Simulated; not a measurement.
# AlRh: a listed cell, distorted in several ways

A set of self-consistent runs on AlRh under moves of single atoms, further strains and shifts, to map its energy surface near the listed cell.

Method: DFT PBE, scalar-relativistic, plane waves, PAW.

## (1) The structure to begin with

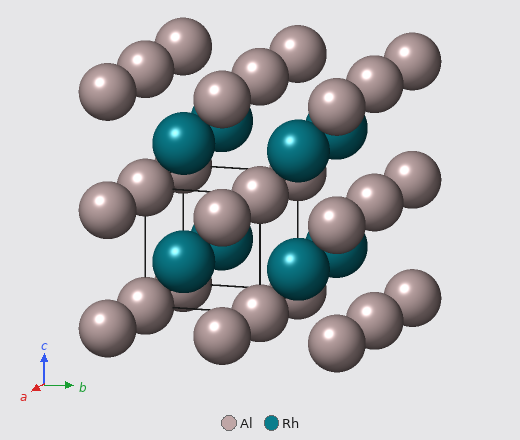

Start, viewed slightly off an axis; aluminium light grey, rhodium blue. 2×2×2 cells are drawn. Atoms on the faces are drawn again on the opposite ones.

Structure file:

```cif
data_structure
_symmetry_space_group_name_H-M 'Pm-3m'
_symmetry_Int_Tables_number 221
_cell_length_a 2.9773
_cell_length_b 2.9773
_cell_length_c 2.9773
_cell_angle_alpha 90.000
_cell_angle_beta 90.000
_cell_angle_gamma 90.000
_cell_volume 26.39
loop_
_atom_site_label
_atom_site_type_symbol
_atom_site_symmetry_multiplicity
_atom_site_Wyckoff_symbol
_atom_site_fract_x
_atom_site_fract_y
_atom_site_fract_z
_atom_site_occupancy
Al1 Al 1 a 0.00000 0.00000 0.00000 1
Rh1 Rh 1 b 0.50000 0.50000 0.50000 1
```

The structure comes from the Materials Project (structure only).

## (2) A single atom displaced

The change: atom 2 (Rh) moved by 0.04 Å.

input.yaml reads:

```yaml
crystal:
  lattice:
    - [2.97732247, 0.0, 0.0]
    - [0.0, 2.97732247, 0.0]
    - [0.0, 0.0, 2.97732247]
  atoms:
    - { symbol: Al, position: [0.0, 0.0, 0.0] }
    - { symbol: Rh, position: [0.4890505646, 0.4902597047, 0.4963054052] }
basis:
  ecutwfc: 420
kpoints:
  mp_grid: { grid: [12, 12, 12] }
hamiltonian:
  xc: pbe
scf:
  occupations: { method: gaussian, width: 0.1 }
output:
  forces: true
  stress: true
  eigenvalues: true
```

Standard output, cut to the lines that bear on the results:

```text
Warning: RAYON_NUM_THREADS=1 ignored (pool sized by the plan → 1); use --threads N
[...]
Pseudopotentials: kind: paw
Pseudopotential: Al, paw, valence charge 3, recommended cutoff 420 eV (normal), Al.paw
Pseudopotential: Rh, paw, valence charge 17, recommended cutoff 420 eV (normal), Rh.paw
Functional definition: PBE
[...]
Crystal: 2 atoms, lattice volume = 26.392 Å³
Basis set: ecut = 420 eV, 485 PW (Γ), exchange–correlation on 40×40×40 points (8 copies of the dense FFT grid, shifted against one another)
Bands: 14, of which v1, the nominal top of the filled ones, is band 10 counted from 1 (9 counted from 0)
Symmetry: 1 space group operations
Space group: P1 (ITA 1), of the structure as read, at distance tolerance 3.0e-5 Å
k-points: 868 of 1728 (time reversal used)
[...]
SCF iter   1: F=—  HF=-6942.527065 eV  |F-HF|=—  |Δ(HF+E_count)|=         —  Δρ=1.79e-3  dr2=4.33e-4  ethr=1.77e-3  ⟨swp⟩=4.8  Hψ=59060  notcnv=0
[...]
SCF iter   6: F=-6942.527747 eV  HF=-6942.527747 eV  |F-HF|=1.33e-10  |Δ(HF+E_count)|=   6.00e-9  Δρ=2.04e-6  dr2=4.15e-10  ethr=1.06e-10  ⟨swp⟩=2.1  Hψ=38587  notcnv=0
[...]
SCF converged after 6 iterations
Free energy (F): -6942.527747 eV
[...]
E sigma→0 (E₀):  -6942.526128 eV
Entropy (-TS):   -0.003238 eV (-1.619 meV/atom)
Fermi energy:    17.151289 eV
[...]
--- Forces (eV/Å), atoms counted from 1 ---
  atom   1  Al    -0.21526892    -0.19163744    -0.07286403
  atom   2  Rh     0.21525852     0.19162813     0.07286052
[...]
--- Stress (GPa, compression-positive) ---
        5.092620       0.153325       0.058297
        0.153325       5.103645       0.051898
        0.058297       0.051898       5.139665
  P = ⅓ Tr σ = 5.1120 GPa (51.120 kbar)
--- Band table (eV; the first three rows and the last of 868) ---
  k-point 0: bands = ["-61.7338", "-29.6035", "-29.6030", "-29.6021", "6.2737", "12.1451", "12.1461", "15.3969", "15.4013", "15.4021", "22.1740", "22.1755", "22.1804", "26.6424"]
[...]
```

Run time: 13 s. Hardware: 1 thread of an x86-64 CPU, shared host; peak memory 0.69 GiB.

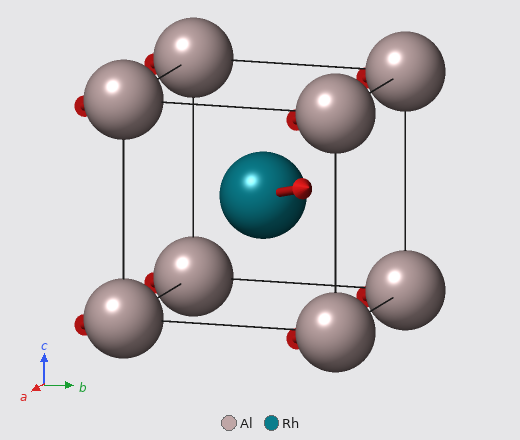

The distorted cell with the forces as red arrows; the longest stands for 0.30 eV/Å.

## (3) A change within a subgroup

Against the listed cell: strain xx, yy, zz, yz, xz, xy = -4.9, +0.7, +6.9, +0.0, +0.0, +0.0 %; atoms moved by 0.03 Å root mean square, at most 0.03 Å.

input.yaml reads:

```yaml
crystal:
  lattice:
    - [2.8310168438, 0.0, 0.0]
    - [0.0, 2.9989378311, 0.0]
    - [0.0, 0.0, 3.1829363598]
  atoms:
    - { symbol: Al, position: [0.0, -0.0100761675, 0.0] }
    - { symbol: Rh, position: [0.5, 0.5100761675, 0.5] }
basis:
  ecutwfc: 420
kpoints:
  mp_grid: { grid: [14, 12, 12] }
hamiltonian:
  xc: pbe
scf:
  occupations: { method: gaussian, width: 0.1 }
output:
  forces: true
  stress: true
  eigenvalues: true
```

Standard output, cut to the lines that bear on the results:

```text
Warning: RAYON_NUM_THREADS=1 ignored (pool sized by the plan → 1); use --threads N
[...]
[... 4 set-up lines as earlier in the session ...]
[...]
Crystal: 2 atoms, lattice volume = 27.023 Å³
Basis set: ecut = 420 eV, 525 PW (Γ), exchange–correlation on 40×48×48 points (8 copies of the dense FFT grid, shifted against one another)
Bands: 14, of which v1, the nominal top of the filled ones, is band 10 counted from 1 (9 counted from 0)
Symmetry: 4 space group operations
Space group: Pmm2 (ITA 25), of the structure as read, at distance tolerance 3.0e-5 Å
k-points: 392 of 2016 (time reversal used)
[...]
SCF iter   1: F=—  HF=-6942.447892 eV  |F-HF|=—  |Δ(HF+E_count)|=         —  Δρ=3.79e-3  dr2=1.02e-3  ethr=1.77e-3  ⟨swp⟩=4.9  Hψ=26713  notcnv=0
[...]
SCF iter   6: F=-6942.448449 eV  HF=-6942.448449 eV  |F-HF|=3.19e-10  |Δ(HF+E_count)|=   1.82e-9  Δρ=2.52e-6  dr2=5.04e-10  ethr=8.03e-11  ⟨swp⟩=2.2  Hψ=18138  notcnv=0
[...]
SCF converged after 6 iterations
Free energy (F): -6942.448449 eV
[...]
E sigma→0 (E₀):  -6942.446825 eV
Entropy (-TS):   -0.003249 eV (-1.625 meV/atom)
Fermi energy:    16.360426 eV
[...]
--- Forces (eV/Å), atoms counted from 1 ---
  atom   1  Al     0.00000000     0.32964820     0.00000000
  atom   2  Rh    -0.00000000    -0.32966192     0.00000000
[...]
--- Stress (GPa, compression-positive) ---
       13.125411       0.000000      -0.000000
        0.000000      -3.822219      -0.000000
       -0.000000      -0.000000      -4.311837
  P = ⅓ Tr σ = 1.6638 GPa (16.638 kbar)
--- Band table (eV; the first three rows and the last of 392) ---
  k-point 0: bands = ["-62.1216", "-30.0421", "-30.0160", "-29.8959", "5.9456", "11.8025", "11.8175", "14.6696", "15.0821", "15.3483", "19.8887", "21.6066", "23.5099", "25.5727"]
[...]
```

Wall time 6.9 s (1 thread of an x86-64 CPU, shared host); peak memory 0.51 GiB.

## (4) Summary of results

| step | case | energy (meV/atom) | pressure (GPa) | largest force (eV/Å) | gap on the mesh (eV) |
| --- | --- | --- | --- | --- | --- |
| 2 | a single atom displaced | +0.0 | 5.1 | 0.30 | 0.00 |
| 3 | a change within a subgroup | +39.7* | 1.7 | 0.33 | 0.00 |

Energies are counted from step 2, with the smearing taken to zero; a star marks another k mesh, which can shift energies by itself, so starred rows don't rank against the others. A gap of 0.00 means none on the mesh at this level.

Among the distorted cells of the listed formula and level the largest force, 0.33 eV/Å, comes in step 3, shared by 2 atoms. The distorted cells of the listed formula and level show no gap on the mesh.
